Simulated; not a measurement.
# SiC (Moissanite 3C, F-43m): modes against biaxial strain in the (001) plane, part 3 of 3

Wanted: the shifts of the zone-centre modes of SiC (Moissanite 3C, F-43m) with strain.

DFT LDA, scalar-relativistic, plane waves, PAW; PAW set soft_1.

So far, highest optical mode at the zone centre (no LO-TO term) (cm⁻¹): step 4 (zone-centre response at rest) 798; step 6 (strain 4 %) 752.

## (8) Modes of this member: biaxial strain of -4 % in the (001) plane

The zone-centre modes follow for biaxial strain of -4 % in the (001) plane, with the response to a field.

Contents of input.yaml:

```yaml
crystal:
  lattice:
    - [0.0, 2.077952764, 2.2229904845]
    - [2.077952764, 0.0, 2.2229904845]
    - [2.077952764, 2.077952764, 0.0]
  atoms:
    - { symbol: C, position: [0.75, 0.75, 0.75] }
    - { symbol: Si, position: [0.0, 0.0, 0.0] }
kpoints:
  mp_grid: { grid: [12, 12, 12] }
hamiltonian:
  xc: lda
  pseudopotentials: { kind: paw, paw: { folder: soft_1 }, xc_functional: pbe }
scf:
  occupations: { method: fixed }
output:
  eigenvalues: true
phonons:
  method: dfpt
  dielectric: true
  rigid_motions: translations
```

Command:

```
> dft run input.yaml --threads 4 --pin off --max-ram 10240MiB --backend cpu --events-out ev --progress --plain --runs-dir out
```

Numbers of over 12 decimals in the logs are rounded to 6 here.

Output:

```text
[...]
Crystal: 2 atoms, lattice volume = 19.197 Å³
Basis set: ecut = 420 eV, 371 PW (Γ), exchange–correlation on 48×48×48 points (8 copies of the dense FFT grid, shifted against one another)
Bands: 8, of which v1, the nominal top of the filled ones, is band 4 counted from 1 (3 counted from 0)
Symmetry: 8 space group operations
k-points: 868 of 1728 (irreducible under 1 space group operation, time reversal used)
[...]
optical modes at Γ + LO–TO along q̂ = [1.0000, 0.0000, 0.0000]:
      ω (cm⁻¹)  modes    IR ((D/Å)²/amu)
[...]
optical modes at Γ + LO–TO along q̂ = [0.0000, 1.0000, 0.0000]:
      ω (cm⁻¹)  modes    IR ((D/Å)²/amu)
[...]
857.93      1            22.6154
       1019.04      1            20.6533
  optical modes at Γ + LO–TO along q̂ = [0.0000, 0.0000, 1.0000]:
      ω (cm⁻¹)  modes    IR ((D/Å)²/amu)
        836.27      2            41.3067
       1045.55      1            22.6154
[key lines of the parts left out:]
SCF converged after 8 iterations
Free energy (F): -852.106976 eV
Fermi energy:    10.419674 eV
```

Run time: 25 s. Hardware: 4 threads of Arm Neoverse V2, shared host; peak memory 0.88 GiB.

This step gave:

* sum-rule residual before enforcement: 3.88e-5 eV/Å²
* miss of the charge sum rule: 5.70e-4 e
* estimated error of the dielectric tensor: 0.01941
* estimated error of the Born charges: 0.009775 e
* highest optical mode at the zone centre (no LO-TO term): 857.9 cm⁻¹
* lowest optical zone-centre mode: 836.3 cm⁻¹
* mean high-frequency dielectric constant: 6.857
* largest Born charge (third of the trace): -2.787 e
* mean static dielectric constant: 10.18
* top of the zone-centre spectrum with the field: 1046 cm⁻¹

Without the LO-TO term. Patterns of degenerate modes are one choice out of their space. The modes at Γ (shares of kinetic energy by element, %):

| mode | frequency (cm⁻¹) | symmetry | C % | Si % |
| --- | --- | --- | --- | --- |
| 1 | 0.0 | acoustic | 30 | 70 |
| 2 | 0.0 | acoustic | 30 | 70 |
| 3 | 0.0 | acoustic | 30 | 70 |
| 4 | 836.3 | E | 70 | 30 |
| 5 | 836.3 | E | 70 | 30 |
| 6 | 857.9 | B2 | 70 | 30 |

Transverse modes. Infrared lines, with heights relative to the strongest:

| position (cm⁻¹) | label | relative intensity |
| --- | --- | --- |
| 836 | E | 100 |
| 858 | B2 | 55 |

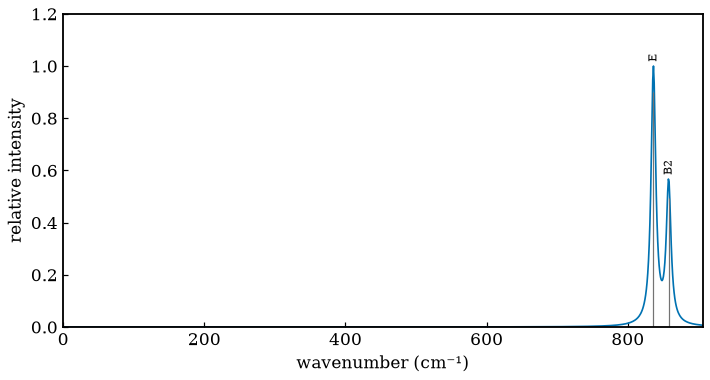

The infrared spectrum, broadened with Lorentzians of width 8 cm⁻¹; bars mark the lines.

Without the LO-TO term the lowest optical mode is real, 836 cm⁻¹, and the highest lies at 857.9 cm⁻¹.

Between step 4 and this run (strain -4 %) the value for the highest optical mode at the zone centre (no LO-TO term) moves from 798 cm⁻¹ to 858 cm⁻¹ (+8 %).

## (9) All members side by side

The members are set side by side, also those not shown above.

Stress is positive in compression; energies are extrapolated to zero smearing, and E0 is that at rest; the axis is the normal of the plane; the edges not held and the atoms are relaxed in each cell. State of the crystal along the series:

| strain (%) | in-plane stress (GPa) | free strain along [001] (%) | E - E0 (meV/atom) | gap on mesh (eV) | ε∞ along the axis | ε∞ across the axis, mean | ε0 along the axis | ε0 across the axis, mean | largest Born charge in size, a third of the trace (e) | top mode with the field, highest of q along x, y and z (cm⁻¹) |
| --- | --- | --- | --- | --- | --- | --- | --- | --- | --- | --- |
| -4 | 20.5 | 2.701 | 49.08 | 0.8672 | 7.036 | 6.767 | 10.45 | 10.05 | 2.787 | 1046 |
| -3 | 14.83 | 2.049 | 27.03 | 0.9862 | 6.994 | 6.793 | 10.4 | 10.08 | 2.77 | 1027 |
| -2 | 9.544 | 1.383 | 11.76 | 1.092 | 6.961 | 6.828 | 10.36 | 10.13 | 2.755 | 1009 |
| -1 | 4.609 | 0.7 | 2.882 | 1.197 | 6.937 | 6.87 | 10.32 | 10.21 | 2.742 | 990.7 |
| 0 | -4.44e-5 | 0 | 0 | 1.301 | 6.921 | 6.921 | 10.3 | 10.3 | 2.731 | 973.3 |
| 1 | -4.305 | -0.7182 | 2.768 | 1.132 | 6.912 | 6.98 | 10.29 | 10.42 | 2.723 | 961.6 |
| 2 | -8.329 | -1.455 | 10.82 | 0.9695 | 6.912 | 7.048 | 10.29 | 10.56 | 2.717 | 949.7 |
| 3 | -12.09 | -2.211 | 23.86 | 0.8158 | 6.92 | 7.127 | 10.3 | 10.73 | 2.714 | 937.7 |
| 4 | -15.61 | -2.987 | 41.56 | 0.6698 | 6.937 | 7.216 | 10.32 | 10.93 | 2.714 | 925.5 |

Without the LO-TO term; optical modes are counted from below at rest and tracked from member to member by their patterns, and modes that stay within 0.3 cm⁻¹ of each other stand once; labels, where given, are those at rest; the edges not held and the atoms are relaxed in each cell. Optical modes along the series:

| strain (%) | optical mode 1 T2, singlet (cm⁻¹) | optical mode 2 T2, doublet (cm⁻¹) |
| --- | --- | --- |
| -4 | 857.9 | 836.3 |
| -3 | 842.2 | 827.4 |
| -2 | 827 | 818 |
| -1 | 812.2 | 808.1 |
| 0 | 797.8 | 797.8 |
| 1 | 783.9 | 787 |
| 2 | 770.4 | 775.8 |
| 3 | 757.2 | 764.1 |
| 4 | 744.5 | 751.9 |

Value and slope at zero strain of a cubic (a lower polynomial where under five rows exist) through the rows within 2 % of rest. Slopes at rest:

| mode | frequency (cm⁻¹) | shift per percent of strain (cm⁻¹) | shift per GPa of compressive stress (cm⁻¹) |
| --- | --- | --- | --- |
| optical mode 1 T2, singlet | 797.8 | -14.16 | 3.18 |
| optical mode 2 T2, doublet | 797.8 | -10.56 | 2.37 |

## (10) Outcome

* members: 9
* highest optical mode at the zone centre (no LO-TO term), at rest: 797.8 cm⁻¹
* biaxial modulus in the (001) plane: 445 GPa
* optical mode 1 T2, singlet, shift per percent: -14.16 cm⁻¹
* optical mode 2 T2, doublet, shift per percent: -10.56 cm⁻¹

**Reading.** The stress changes by 4.45 GPa for each percent, a biaxial modulus of 445 GPa in the (001) plane. For each percent the free edge responds with -0.71 %. The strain lowers the symmetry: the level at 797.8 cm⁻¹ splits, into 857.9 and 836.3 cm⁻¹ at -4 %. The fastest shift in the table of slopes is -14.2 cm⁻¹ for each percent (optical mode 1 T2, singlet), or 3.2 cm⁻¹ for each GPa of compressive stress. For small strain, the measured shift of a line that Raman or infrared light can see, divided by its slope, estimates the stress, if the state of stress is of this kind. For infrared-active modes these slopes hold for the transverse lines; longitudinal ones carry the field and shift otherwise. These are harmonic frequencies at zero temperature: anharmonic shifts, linewidths and thermal expansion are left out. The PAW files were made for PBE; the program adapts parts of them to the functional of the run, but their partial waves stay those of PBE, an approximation that was not tested in this session. Only the zone centre was solved, so an instability at another wavevector cannot show here.

[Logs are printed without paths, hosts, clocks, repeated set-up lines and the standing remarks that a program may print on its own settings, such as how far it seeks lower states.]

[Hosts, paths, dates, database ids (printed as entryN), source tags and the programs' standing remarks are cut or masked in the printed files.]
